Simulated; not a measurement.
# The band structure of TlSbTe₂

TlSbTe₂, trigonal, space group R3̄m (No. 166), a = 4.418 Å and c = 22.987 Å. The bands below were calculated with the PBEsol functional (a plane-wave cutoff of 420 eV and 9 × 9 × 9 k-points). Dots are the computed points. Zero is the top of the valence band.

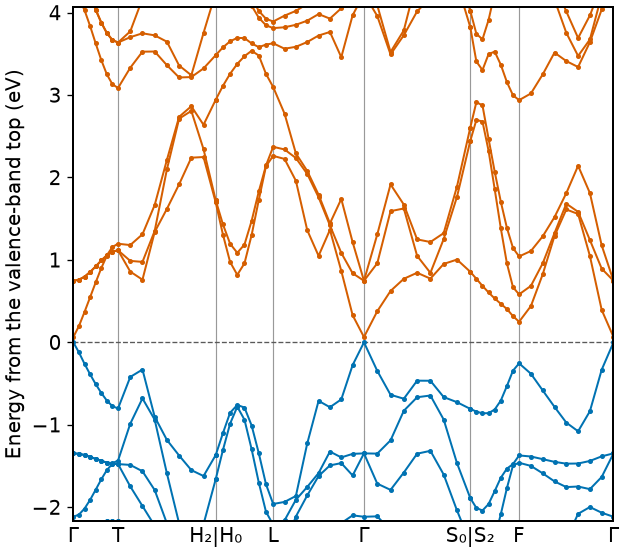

Both band edges lie at Γ on this path. The gap is 0.06 eV and direct on this path, to within 0.01 eV. The run leaves out spin–orbit coupling, which for Tl and Te splits and shifts bands noticeably.

Measured cost of the runs behind these results (PBEsol, TlSbTe2, 4 atoms, k-mesh 9×9×9, cutoff 420 eV), all on 2 threads of Intel Xeon Platinum 8488C (Sapphire Rapids), shared host:

| run | dense mesh | wall time |
| --- | --- | --- |
| cell relaxation | – | 35 s |
| SCF, dense-mesh levels and bands, from a saved state | 18×18×18 | 47 s |
